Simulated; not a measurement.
**CH₂Al (quartet): the correlation ladder, cc-pVDZ**

How much of the correlation energy of CH₂Al (quartet) does each wave-function method recover here?

Method: cc-pVDZ, core rule «outside noble gas», up to 6 orbitals frozen; program: unnamed code, Gaussian basis.

Plan: UHF; CCSD(T) on ROHF; CCSD(T) on UHF; BCCD(T) on ROHF; CISD; CCSDT(Q) on ROHF; CCSDT(Q) on UHF; CCSDTQ on ROHF; CASSCF and MRCISD+Q, 9 electrons in 10 orbitals; CASSCF and NEVPT2, 9 electrons in 10 orbitals.

8 further runs of the same task are left out: 3 for a known fault of the program, 5 set aside as unsound or not needed.

### 1 What is computed

The geometry is a PBE0/def2-TZVP stationary point (not a proven minimum).

4 atoms, charge 0, spin multiplicity 4.

Atoms are counted from 1 here; the program's logs count them from 0.

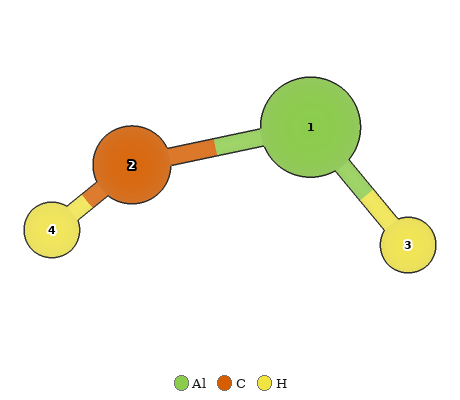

The geometry (aluminium green, carbon orange, hydrogen yellow); atoms are numbered from 1 in the order of the file.

In the tables R marks a restricted open-shell determinant and U an unrestricted one; 'valence' is the active space of 9 electrons in 10 orbitals; energies count from the table's Hartree-Fock row.

### 2 UHF

The input, in.yaml:

```yaml
crystal:
  periodic: [false, false, false]
  atoms:
    - {symbol: Al, position_ang: [0.000000, -0.074388, 0.613390]}
    - {symbol: C, position_ang: [0.000000, 0.010117, -1.308029]}
    - {symbol: H, position_ang: [0.000000, 1.321704, 1.420502]}
    - {symbol: H, position_ang: [0.000000, 0.549036, -2.253748]}
basis:
  gaussian: {orbitals: cc-pVDZ}
magnetization: {spin_polarized: true, initial_magnetization: 3}
hamiltonian: {xc: hf}
output: {orbitals: {seedname: orbitals}}
```

On the command line:

```bash
$ dft run in.yaml --threads 1 --pin off --events-out ev --progress --plain --max-ram 4096MiB --backend cpu
```

Log:

```text
Functional definition: HF
  name "HF"
  cite "Fock, Z. Phys. 61, 126 (1930) doi:10.1007/BF01340294"
  parent pbe
  exchange = exact_x
  correlation = 0
401 factors; integrals over basis functions are off by at most 1.0e-3 eV
mean field evaluation 1: about -7640.4401 eV, gradient 1.0e1 eV
mean field evaluation 2: about -7640.4422 eV, gradient 1.0e1 eV
mean field evaluation 4: about -7641.7294 eV, gradient 1.6e0 eV
mean field evaluation 8: about -7641.7844 eV, gradient 5.0e-3 eV
mean field -7641.78439889 eV, -280.8303968717 hartree, gradient 1.2e-5 eV, S^2 3.772218; 0 other end points of the search recorded, 0 dependent functions left out
reference -7641.78439889 eV, -280.8303968717 hartree; 12, 9 occupied and 30, 33 virtual orbitals, 401 factors
Total energy: -7641.78439889 eV, -280.8303968717 hartree
```

Wall time 0.24 s (1 thread of AMD EPYC 7R13, shared host).

From the report: ⟨S²⟩ of the determinant 3.772 (pure quartet: 3.75).

### 3 CCSD(T) on ROHF

in.yaml, as its differences from that of step 2:

```diff
@@ -9,4 +9,4 @@
   gaussian: {orbitals: cc-pVDZ}
-magnetization: {spin_polarized: true, initial_magnetization: 3}
-hamiltonian: {xc: hf}
-output: {orbitals: {seedname: orbitals}}
+magnetization: {spin_polarized: false, initial_magnetization: 3}
+correlation: {method: ccsd_t, electrons: outside_noble_gas}
+output: {forces: true}
```

The command is unchanged.

Log, cut to the lines that bear on the results:

```text
Functional definition: HF
  name "HF"
  cite "Fock, Z. Phys. 61, 126 (1930) doi:10.1007/BF01340294"
  parent pbe
[...]
401 factors; integrals over basis functions are off by at most 1.0e-3 eV
[...]
mean field -7641.58727641 eV, -280.8231527542 hartree, gradient 1.6e-6 eV, S^2 3.750000; 1 other end points of the search recorded, 0 dependent functions left out
determinant -7641.58727641 eV, -280.8231527542 hartree, with singles and doubles -7646.15660201 eV, -280.9910723729 hartree
determinant -7638.63157467 eV, -280.7145327186 hartree, with singles and doubles -7643.58018163 eV, -280.8963906701 hartree
6 core orbitals not correlated: weight in the atoms' cores, before any rotation towards them, 1.000 or more for the frozen orbitals, at most 0.000 for the correlated occupied ones
reference -7641.58727641 eV, -280.8231527542 hartree; 6, 3 occupied and 30, 33 virtual orbitals, 401 factors
second order -3.62645086 eV of doubles, -0.10877170 eV of singles
cycle   1  -4.56945625 eV  change   -1.3e-4 eV  update   5.9e-4
[...]
cycle   9  -4.56966127 eV  change    6.7e-7 eV  update   5.1e-7
perturbative correction -0.10183207 eV, -0.0037422594 hartree
[...]
Total energy: -7646.25876974 eV, -280.9948269678 hartree
Atom 0 at     0.000000    -0.074388     0.613390 Å, force     0.000000    -0.011012     0.495119 eV/Å
Atom 1 at     0.000000     0.010117    -1.308029 Å, force     0.000000    -0.305087    -0.055781 eV/Å
Atom 2 at     0.000000     1.321704     1.420502 Å, force    -0.000000     0.017987     0.031830 eV/Å
Atom 3 at     0.000000     0.549036    -2.253748 Å, force    -0.000000     0.298112    -0.471167 eV/Å
Dipole moment:    -0.000000    -0.019072    -0.071940 e Å
```

Run time: 2 s. Hardware: 1 thread of AMD EPYC 7R13, shared host.

From the report: correlation -4.6715 eV; T1 0.024; largest double amplitude 0.03.

### 4 CCSD(T) on UHF

in.yaml, as its differences from that of step 3:

```diff
@@ -9,3 +9,3 @@
   gaussian: {orbitals: cc-pVDZ}
-magnetization: {spin_polarized: false, initial_magnetization: 3}
+magnetization: {spin_polarized: true, initial_magnetization: 3}
 correlation: {method: ccsd_t, electrons: outside_noble_gas}
```

Same command.

Log, cut to the lines that bear on the results:

```text
Functional definition: HF
  name "HF"
  cite "Fock, Z. Phys. 61, 126 (1930) doi:10.1007/BF01340294"
  parent pbe
[...]
401 factors; integrals over basis functions are off by at most 1.0e-3 eV
[...]
mean field -7641.78439889 eV, -280.8303968717 hartree, gradient 3.5e-6 eV, S^2 3.772218; 1 other end points of the search recorded, 0 dependent functions left out
determinant -7641.78439889 eV, -280.8303968717 hartree, with singles and doubles -7646.16162951 eV, -280.9912571299 hartree
determinant -7639.06845159 eV, -280.7305876492 hartree, with singles and doubles -7643.58159366 eV, -280.8964425614 hartree
6 core orbitals not correlated: weight in the atoms' cores, before any rotation towards them, 1.000 or more for the frozen orbitals, at most 0.000 for the correlated occupied ones
reference -7641.78439889 eV, -280.8303968717 hartree; 6, 3 occupied and 30, 33 virtual orbitals, 401 factors
second order -3.53817934 eV of doubles, -0.00000000 eV of singles
cycle   1  -4.37724283 eV  change   -1.2e-5 eV  update   5.7e-4
[...]
cycle   8  -4.37737431 eV  change    5.0e-6 eV  update   1.4e-6
perturbative correction -0.09784196 eV, -0.0035956258 hartree
[...]
Total energy: -7646.25961516 eV, -280.9948580363 hartree
Atom 0 at     0.000000    -0.074388     0.613390 Å, force     0.000000    -0.011381     0.493726 eV/Å
Atom 1 at     0.000000     0.010117    -1.308029 Å, force    -0.000000    -0.304442    -0.055760 eV/Å
Atom 2 at     0.000000     1.321704     1.420502 Å, force     0.000000     0.018406     0.032138 eV/Å
Atom 3 at     0.000000     0.549036    -2.253748 Å, force    -0.000000     0.297416    -0.470104 eV/Å
Dipole moment:     0.000000    -0.019136    -0.071664 e Å
```

Run time: 1.9 s. Hardware: 1 thread of AMD EPYC 7R13, shared host.

From the report: ⟨S²⟩ of the determinant 3.772 (pure quartet: 3.75); correlation -4.4752 eV; T1 0.018; largest double amplitude 0.03.

### 5 BCCD(T) on ROHF

in.yaml, as its differences from that of step 4:

```diff
@@ -9,4 +9,3 @@
   gaussian: {orbitals: cc-pVDZ}
-magnetization: {spin_polarized: true, initial_magnetization: 3}
-correlation: {method: ccsd_t, electrons: outside_noble_gas}
-output: {forces: true}
+magnetization: {spin_polarized: false, initial_magnetization: 3}
+correlation: {method: bccd_t, electrons: outside_noble_gas}
```

The command is unchanged.

Log, cut to the lines that bear on the results:

```text
Functional definition: HF
  name "HF"
  cite "Fock, Z. Phys. 61, 126 (1930) doi:10.1007/BF01340294"
  parent pbe
[...]
401 factors; integrals over basis functions are off by at most 1.0e-3 eV
[...]
mean field -7641.58727641 eV, -280.8231527542 hartree, gradient 1.6e-6 eV, S^2 3.750000; 1 other end points of the search recorded, 0 dependent functions left out
determinant -7641.58727641 eV, -280.8231527542 hartree, with singles and doubles -7646.15660201 eV, -280.9910723729 hartree
determinant -7638.63157467 eV, -280.7145327186 hartree, with singles and doubles -7643.58018163 eV, -280.8963906701 hartree
6 core orbitals not correlated: weight in the atoms' cores, before any rotation towards them, 1.000 or more for the frozen orbitals, at most 0.000 for the correlated occupied ones
reference -7641.58727641 eV, -280.8231527542 hartree; 6, 3 occupied and 30, 33 virtual orbitals, 401 factors
second order -3.62645086 eV of doubles, -0.10877170 eV of singles
cycle   1  -4.57040228 eV  change   -1.1e-3 eV  update   4.9e-3
[...]
cycle   8  -4.56826551 eV  change   -1.5e-6 eV  update   9.8e-6
perturbative correction -0.10344193 eV, -0.0038014210 hartree
Total energy: -7646.25898385 eV, -280.9948348361 hartree
```

It took 1.3 s on 1 thread of AMD EPYC 7R13, shared host.

From the report: correlation -4.6717 eV; largest double amplitude 0.03.

### 6 CISD

in.yaml, as its differences from that of step 5:

```diff
@@ -10,2 +10,2 @@
 magnetization: {spin_polarized: false, initial_magnetization: 3}
-correlation: {method: bccd_t, electrons: outside_noble_gas}
+correlation: {active_space: {ras: {orbitals: [3, 3, 30], electrons: 9, max_holes: 2, max_particles: 2}, fixed_orbitals: true}}
```

Launched as before.

Log:

```text
Functional definition: HF
  name "HF"
  cite "Fock, Z. Phys. 61, 126 (1930) doi:10.1007/BF01340294"
  parent pbe
  exchange = exact_x
  correlation = 0
401 factors; integrals over basis functions are off by at most 1.0e-3 eV
mean field evaluation 1: about -7640.4620 eV, gradient 1.0e1 eV
mean field evaluation 2: about -7640.4639 eV, gradient 1.0e1 eV
mean field evaluation 4: about -7641.5655 eV, gradient 1.4e0 eV
mean field evaluation 8: about -7641.5873 eV, gradient 1.7e-3 eV
mean field -7641.58727641 eV, -280.8231527542 hartree, gradient 1.6e-6 eV, S^2 3.750000; 0 other end points of the search recorded, 0 dependent functions left out
reference -7641.58727641 eV, -280.8231527542 hartree; 12, 9 occupied and 30, 33 virtual orbitals, 401 factors
state -7645.92777903 eV, -280.9826632834 hartree
Total energy: -7645.92777903 eV, -280.9826632834 hartree
```

Run time: 2.4 s. Hardware: 1 thread of AMD EPYC 7R13, shared host.

From the report: 56,701 determinants.

### 7 CCSDT(Q) on ROHF

in.yaml, as its differences from that of step 6:

```diff
@@ -10,2 +10,2 @@
 magnetization: {spin_polarized: false, initial_magnetization: 3}
-correlation: {active_space: {ras: {orbitals: [3, 3, 30], electrons: 9, max_holes: 2, max_particles: 2}, fixed_orbitals: true}}
+correlation: {method: ccsdt_q, electrons: outside_noble_gas}
```

Launched as before.

Log, cut to the lines that bear on the results:

```text
Functional definition: HF
  name "HF"
  cite "Fock, Z. Phys. 61, 126 (1930) doi:10.1007/BF01340294"
  parent pbe
[...]
774 factors; integrals over basis functions are off by at most 2.2e-7 eV
[...]
mean field -7641.58733729 eV, -280.8231549914 hartree, gradient 1.6e-6 eV, S^2 3.750000; 1 other end points of the search recorded, 0 dependent functions left out
determinant -7641.58733729 eV, -280.8231549914 hartree, with singles and doubles -7646.15665815 eV, -280.9910744360 hartree
determinant -7638.63164737 eV, -280.7145353904 hartree, with singles and doubles -7643.58024499 eV, -280.8963929986 hartree
6 core orbitals not correlated: weight in the atoms' cores, before any rotation towards them, 1.000 or more for the frozen orbitals, at most 0.000 for the correlated occupied ones
reference -7641.58733729 eV, -280.8231549914 hartree; 6, 3 occupied and 30, 33 virtual orbitals, 774 factors
second order -3.62647062 eV of doubles, -0.10877126 eV of singles
cycle   1  -4.33611292 eV  change   -6.0e-1 eV  update   6.4e-2
[...]
cycle  17  -4.69679441 eV  change    4.3e-7 eV  update   3.7e-7
perturbative correction -0.00527180 eV, -0.0001937349 hartree
Total energy: -7646.28940350 eV, -280.9959527374 hartree
```

Wall time 12 s (1 thread of AMD EPYC 7R13, shared host); peak memory 0.31 GiB.

From the report: correlation -4.7021 eV; T1 0.025; largest double amplitude 0.04.

[end of part 1 of 2]
